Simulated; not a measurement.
# Run report: Rb2GaHgF6, single-point calculation

The run: single-point calculation of Rb2GaHgF6 (Fm-3m, 10 atoms in the cell). Method and program: DFT PBEsol, scalar-relativistic, plane waves, PAW, no spin polarisation.

The structure derives from a Materials Project entry. Figures and captions count atoms from 1; the log counts them from 0 in places.

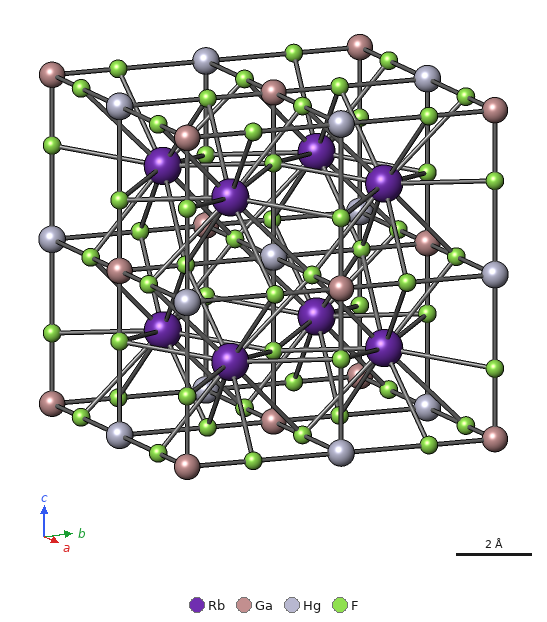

Figure 1. The input geometry (ball-and-stick view of the cell 4 times as large as that of the calculation, set on its symmetry axes, seen slightly off an axis). An atom can appear more than once, as a periodic image.

## The input
```yaml
crystal:
  lattice:
    - [0.0, 4.511203, 4.511203]
    - [4.511203, 0.0, 4.511203]
    - [4.511203, 4.511203, 0.0]
  atoms:
    - { symbol: Rb, position: [0.25, 0.25, 0.25] }
    - { symbol: Rb, position: [0.75, 0.75, 0.75] }
    - { symbol: Ga, position: [0.0, 0.0, 0.0] }
    - { symbol: Hg, position: [0.5, 0.5, 0.5] }
    - { symbol: F, position: [0.214601, 0.214601, 0.785399] }
    - { symbol: F, position: [0.214601, 0.785399, 0.785399] }
    - { symbol: F, position: [0.785399, 0.785399, 0.214601] }
    - { symbol: F, position: [0.214601, 0.785399, 0.214601] }
    - { symbol: F, position: [0.785399, 0.214601, 0.785399] }
    - { symbol: F, position: [0.785399, 0.214601, 0.214601] }
basis:
  ecutwfc: 420
  fft_grid_basis: typed
kpoints:
  mp_grid: { grid: [6, 6, 6] }
hamiltonian:
  xc: pbesol
  pseudopotentials: { kind: paw }
scf:
  occupations: { method: gaussian, width: 0.05 }
  n_extra_bands: 10
output:
  forces: true
  stress: false
  eigenvalues: true
  bader: false
  write_density: false
  volumetric_format: npy
  band_densities:
    - { e_range: [-0.25, 0.25] }
    - { e_range: [-1.2, 0.0] }
    - { e_range: [0.0, 1.2] }
    - { e_range: [-1.28, 0.31] }
    - { e_range: [-6.32, -2.82] }
    - { e_range: [-7.85, -7.39] }
    - { e_range: [-9.91, -9.63] }
  dos:
    e_range: [-30, 8]
    de: 0.02
    method: { smearing: { sigma: 0.03, scheme: gaussian } }
    projected: { site_lists: { F: [F], Ga: [Ga], Hg: [Hg], Rb: [Rb] } }
checkpoint:
  read: start.run
  write: ck
  compress: false
  write_wavefunctions: false
  write_every: 100000
```

Hardware: 2 threads of Arm Neoverse N1, 98 GiB of memory available, shared host.

Launched with:
```bash
dft run input.yaml --threads 2 --pin off --max-ram 4096MiB --backend cpu --events-out ev --progress --plain --runs-dir out
```

## Output
```
scf.n_extra_bands = 10 over 47 filled bands (N_el = 93.0): the run solves 57 bands
Engine: dft, aarch64-unknown-linux-gnu
Pseudopotentials: kind: paw
Pseudopotential: Rb, paw, valence charge 9, recommended cutoff 420 eV (normal), Rb.paw
Pseudopotential: Ga, paw, valence charge 13, recommended cutoff 420 eV (normal), Ga.paw
Pseudopotential: Hg, paw, valence charge 20, recommended cutoff 420 eV (normal), Hg.paw
Pseudopotential: F, paw, valence charge 7, recommended cutoff 420 eV (normal), F.paw
Functional definition: PBEsol
  exchange = pbesol_x
  correlation = pbesol_c
Crystal: 10 atoms, lattice volume = 183.615 Å³
Basis set: ecut = 420 eV, 3647 PW (Γ), exchange–correlation on 90×90×90 points (8 copies of the dense FFT grid, shifted against one another)
Bands: 57, of which v1, the nominal top of the filled ones, is band 47 counted from 1 (46 counted from 0)
Symmetry: 48 space group operations
Space group: Fm-3m (ITA 225), of the structure as read, at distance tolerance 5.7e-5 Å
k-points: 16 of 216
Non-local potential: Rb, projectors of the file, l = 0: 3, l = 1: 2, l = 2: 2
Non-local potential: Ga, projectors of the file, l = 0: 2, l = 1: 2, l = 2: 3, l = 3: 1
Non-local potential: Hg, projectors of the file, l = 0: 3, l = 1: 2, l = 2: 2, l = 3: 1
Non-local potential: F, projectors of the file, l = 0: 2, l = 1: 2, l = 2: 1
PAW form: soft (Blöchl's): semilocal exchange-correlation on the pseudo side does not see the compensation charge
PAW frozen core: Rb, regenerated for the run's functional, and the local potential with it (the file was generated under x = pbe(κ = 0.804, μ = 0.2195149727645171), c = pbe(β = 0.06672455060314922))
PAW frozen core: Ga, regenerated for the run's functional, and the local potential with it (the file was generated under x = pbe(κ = 0.804, μ = 0.2195149727645171), c = pbe(β = 0.06672455060314922))
PAW frozen core: Hg, regenerated for the run's functional, and the local potential with it (the file was generated under x = pbe(κ = 0.804, μ = 0.2195149727645171), c = pbe(β = 0.06672455060314922))
PAW frozen core: F, regenerated for the run's functional, and the local potential with it (the file was generated under x = pbe(κ = 0.804, μ = 0.2195149727645171), c = pbe(β = 0.06672455060314922))
PAW one-centre angular grid: Rb, 110 points (default); XC on 64 Gauss nodes
PAW one-centre angular grid: Ga, 590 points (default); XC on 64 Gauss nodes
PAW one-centre angular grid: Hg, 590 points (default); XC on 64 Gauss nodes
PAW one-centre angular grid: F, 110 points (default); XC on 64 Gauss nodes
Initial density: read from a saved state, or passed on in memory by an earlier SCF of this step, an earlier step, the calling program or the single point that the run made first
Stability of the state it starts from, as read at its close in the unpolarized treatment: not read negative (Ritz values of 1 − χ₀K, real part plus size of imaginary part, from 0.95 to 1.3, by its mixing steps under the symmetry group of the SCF that read it)
Initial wavefunctions: pseudopotential atomic-orbital guess
Functional: x = pbesol(κ = 0.804, μ = 0.12345679012345678), c = pbesol(β = 0.046)
iter 1 solved again at ethr=2.07e-7 eV; its pass at ethr=3.10e-3 eV (dr2=1.93e-4 eV) is discarded
SCF iter   1: F=—  HF=-28654.561153 eV  |F-HF|=—  |Δ(HF+E_count)|=         —  Δρ=4.24e-6  dr2=2.97e-8  ethr=2.07e-7  ⟨swp⟩=4.1  Hψ=6321  notcnv=0
eigensolver tolerance schedule: the retry pair's looser diagonalisation over-reported the residual by 6495.39 of it (diagonalisation noise at 0.77 of the residual, at the tolerance the schedule requests for it); recorded, not acted on — ethr = c·dr2/N_el stays at c = 1.0e-1
preconditioner: auto → LDOS  [insulator: Δε(μ)=0.081 eV  Ē_g=16.181 eV  σ=0.050 eV  W_gap=0.62  n_scr=58 (ndim 8)  ℏωp=25.3 eV  f_vac=0.107  D(μ)=4.92/eV (n_scr^D=26)  ε∞_Penn≈3.4  β→1.0]
SCF iter   2: F=—  HF=-28654.561316 eV  |F-HF|=—  |Δ(HF+E_count)|=   1.63e-4  Δρ=2.27e-6  dr2=6.13e-9  ethr=3.19e-11  ⟨swp⟩=9.7  Hψ=4820  notcnv=0
SCF iter   3: F=-28654.561316 eV  HF=-28654.561316 eV  |F-HF|=4.50e-9  |Δ(HF+E_count)|=  4.07e-10  Δρ=1.25e-6  dr2=2.33e-9  ethr=6.59e-12  ⟨swp⟩=2.0  Hψ=2626  notcnv=0
SCF 1 converged in 3 iterations: F = -28654.561316 eV  dr2 = 2.33e-9
  greatest PAW one-centre occupation: 1.000 electrons in one spin orbital (limit 2), on the Hg atom at site 3 (counted from 0), in its partial waves of l = 0
SCF converged after 3 iterations
Free energy (F): -28654.561316 eV
Harris-Foulkes:  -28654.561316 eV  (|F-HF|=4.50e-9)
Internal energy: -28654.555161 eV  (E = F + TS)
E sigma→0 (E₀):  -28654.558239 eV
Entropy (-TS):   -0.006155 eV (-0.616 meV/atom)
Fermi energy:    4.980405 eV
--- Per-component energies (eV) ---
  E_band       = -965.373961
  E_kinetic    = 2336.516341
  E_local      = -10918.250074  (includes V_loc(G=0)·N_el)
  E_nonlocal   = 1306.249030
  E_hartree    = 4425.821551
  E_xc         = -1012.646331
  E_vxc        = -1194.387560  (∫ρ·V_xc dr)
  E_paw        = -18062.612923  (= ΣΔE_a)
  E_vpaw       = -1347.153377  (= ΣTr[D̂ρ^β])
  E_aug_tail   = 0.012913  (compensation charges beyond the density's cutoff)
  E_ewald      = -6731.339294
  E_core_change = 1.693626  (= ΣΔE_core)
  E_smearing   = -0.006155  (= −TS)
  E_closure    = -0.000000  (closes the sum)
  Σ components = -28654.561316   (vs F -28654.561316, Δ=0.00e0)
--- Forces (eV/Å), atoms counted from 1 ---
  atom   1  Rb     0.00000000     0.00000000     0.00000000
  atom   2  Rb    -0.00000000     0.00000000    -0.00000000
  atom   3  Ga     0.00000000    -0.00000000    -0.00000000
  atom   4  Hg     0.00000000    -0.00000000     0.00000000
  atom   5  F     -0.00000000     0.00000000    -0.17992301
  atom   6  F      0.17992301    -0.00000000    -0.00000000
  atom   7  F     -0.00000000     0.00000000     0.17992301
  atom   8  F     -0.00000000    -0.17992301     0.00000000
  atom   9  F      0.00000000     0.17992301    -0.00000000
  atom  10  F     -0.17992301     0.00000000    -0.00000000
  max |Σ_I F_I| component: 8.36e-17 eV/Å
--- Band table (eV; the first three rows and the last of 16) ---
  k-point 0: bands = ["-108.4464", "-56.8807", "-56.8807", "-56.8807", "-20.6859", "-20.6536", "-17.9053", "-17.4209", "-17.4209", "-17.4209", "-17.3445", "-17.3445", "-8.8696", "-8.8696", "-8.8696", "-8.8237", "-8.8237", "-4.9027", "-4.9027", "-4.9027", "-4.7604", "-4.7604", "-4.7604", "-2.8388", "-0.8101", "-0.8101", "-0.5251", "-0.5251", "-0.5251", "-0.4838", "-0.4838", "-0.4838", "1.0128", "1.0128", "1.0128", "1.4964", "1.4964", "1.4964", "1.5496", "1.5496", "1.5496", "1.9923", "1.9923", "1.9923", "2.1297", "2.1297", "3.7323", "10.0448", "10.0448", "10.0448", "10.0646", "11.3079", "11.3079", "11.3847", "13.7247", "13.7247", "13.7247"]
  k-point 1: bands = ["-108.4464", "-56.8807", "-56.8807", "-56.8807", "-20.6828", "-20.6550", "-17.9029", "-17.4282", "-17.4202", "-17.4202", "-17.3455", "-17.3455", "-8.8694", "-8.8694", "-8.8692", "-8.8236", "-8.8236", "-4.8877", "-4.8877", "-4.8734", "-4.7637", "-4.7637", "-4.7525", "-2.7574", "-1.0346", "-1.0346", "-0.6822", "-0.4821", "-0.4821", "-0.4677", "-0.1957", "-0.1957", "0.9437", "0.9720", "0.9720", "1.3994", "1.5014", "1.5014", "1.5114", "1.5304", "1.5304", "1.9550", "1.9550", "1.9758", "2.0335", "2.0335", "4.0487", "9.2547", "10.2094", "10.2094", "11.0613", "11.3975", "11.4653", "11.4653", "13.3166", "13.5900", "13.5900"]
  k-point 2: bands = ["-108.4464", "-56.8807", "-56.8807", "-56.8807", "-20.6753", "-20.6593", "-17.8977", "-17.4430", "-17.4187", "-17.4187", "-17.3475", "-17.3475", "-8.8690", "-8.8690", "-8.8683", "-8.8234", "-8.8234", "-4.8502", "-4.8502", "-4.8086", "-4.7778", "-4.7778", "-4.7403", "-2.5629", "-1.2383", "-1.2383", "-0.9851", "-0.4797", "-0.4730", "-0.4730", "0.2949", "0.2949", "0.7640", "0.8927", "0.8927", "1.2300", "1.3657", "1.3657", "1.5130", "1.5130", "1.5448", "1.8325", "1.8325", "1.9311", "1.9311", "1.9392", "4.6259", "8.6928", "10.5584", "10.5584", "11.4549", "11.7999", "11.9133", "11.9133", "13.3084", "13.3084", "13.3457"]
  k-point 15: bands = ["-108.4464", "-56.8807", "-56.8807", "-56.8807", "-20.6678", "-20.6628", "-17.8980", "-17.4339", "-17.4228", "-17.4193", "-17.3656", "-17.3451", "-8.8683", "-8.8682", "-8.8681", "-8.8321", "-8.8235", "-4.8497", "-4.8232", "-4.8202", "-4.7541", "-4.7113", "-4.6929", "-2.6434", "-1.1898", "-0.5962", "-0.5448", "-0.4564", "-0.4230", "-0.3667", "-0.3608", "-0.2436", "0.7757", "0.7820", "0.8693", "0.9006", "1.2273", "1.3522", "1.3739", "1.4502", "1.4936", "1.5531", "1.9323", "1.9479", "1.9489", "1.9499", "5.2571", "9.5367", "9.8252", "10.3599", "11.1701", "12.1099", "12.1256", "13.2807", "13.3550", "13.4412", "13.4925"]
--- Band densities, each state counted as filled ---
  window                                       electrons  max residual (eV)  cut levels
  e_range: [-0.25, 0.25]                        1.314815             6.9e-5           0
  e_range: [-1.2, 0]                            0.851852             2.0e-6           0
  e_range: [0, 1.2]                             1.138889             8.0e-5           0
  e_range: [-1.28, 0.31]                        2.000000             8.0e-5           0
  e_range: [-6.32, -2.82]                      44.000000             2.2e-6           0
  e_range: [-7.85, -7.39]                       2.000000             6.3e-7           0
  e_range: [-9.91, -9.63]                      12.000000             5.0e-7           0
```

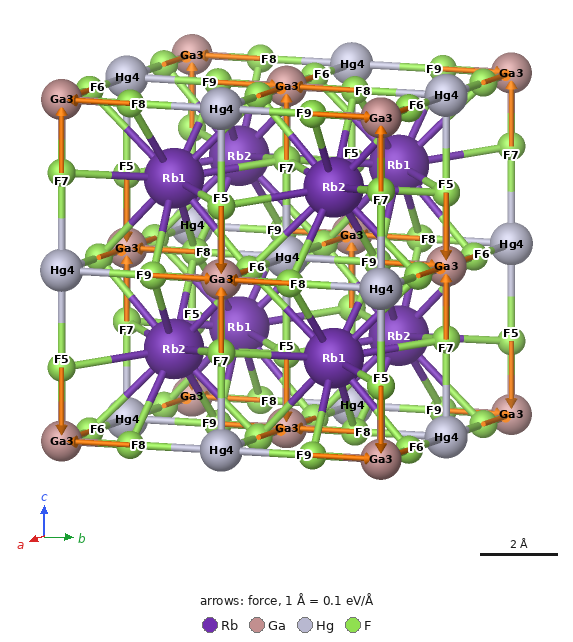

Figure 2. Forces on the atoms as orange arrows (ball-and-stick view of the cell 4 times as large as that of the calculation, set on its symmetry axes, seen slightly off an axis; atoms are numbered from 1 in the order of the input). The largest act on all 6 F atoms (0.18 eV/Å). The geometry is not a stationary point of this energy.

## Key numbers

```tsv
quantity	value
outcome	converged
space group (tolerance 0.01 Å)	Fm-3m (225)
electrons treated	93
free energy	−28654.5613 eV
Fermi energy	4.980 eV
gap on the k-point mesh	none (metallic)
largest force (length of the vector)	0.180 eV/Å
wall time	10 s (CPU time 19 s)
peak memory	0.55 GiB
```

Spin–orbit coupling is left out, which matters for Hg. The cell holds an odd number of electrons but the run has no spin polarisation, so a band is left half filled.
